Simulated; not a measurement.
# Pt on the Ge site in Ge₃N₄: how the atoms around it move

Pt on the Ge site in Ge₃N₄, a crystal with space group P6₃/m: charge state +1, in a supercell of 56 atoms whose total spin moment was set to 3 μB. The atoms were relaxed with PBEsol.

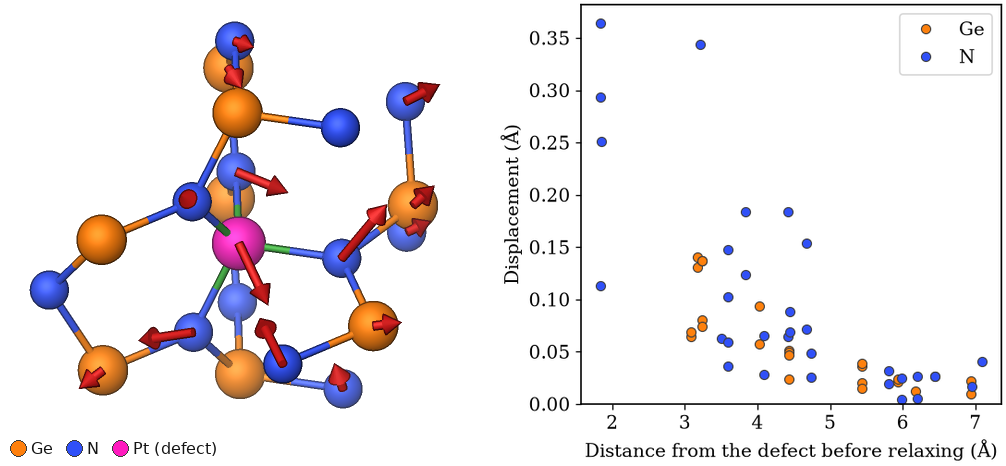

Left: the surroundings of the defect before relaxing, with arrows 4 times as long as the displacements. Right: how far each other atom moves.

The nearest neighbours of the Pt atom are four N. Their distance from it grows from 1.84 to 1.99 Å on average. They don't all do so alike: afterwards they lie between 1.92 and 2.07 Å away. Most of their motion is sideways. Pt itself leaves the site's centre by 0.31 Å. The largest displacement of another atom is 0.36 Å; beyond 4.0 Å, half the shortest distance between a defect and its periodic image, no atom moves by more than 0.19 Å.

Cost of the run (relaxation of atoms, PBEsol, spin-polarised, Ge23PtN32, 56 atoms, charge +1, k-mesh 1×1×1, cutoff 420 eV): 5.4 min of wall time on 4 threads of Intel Xeon Platinum 8259CL at 2.50GHz (Skylake/Cascade Lake), shared host.
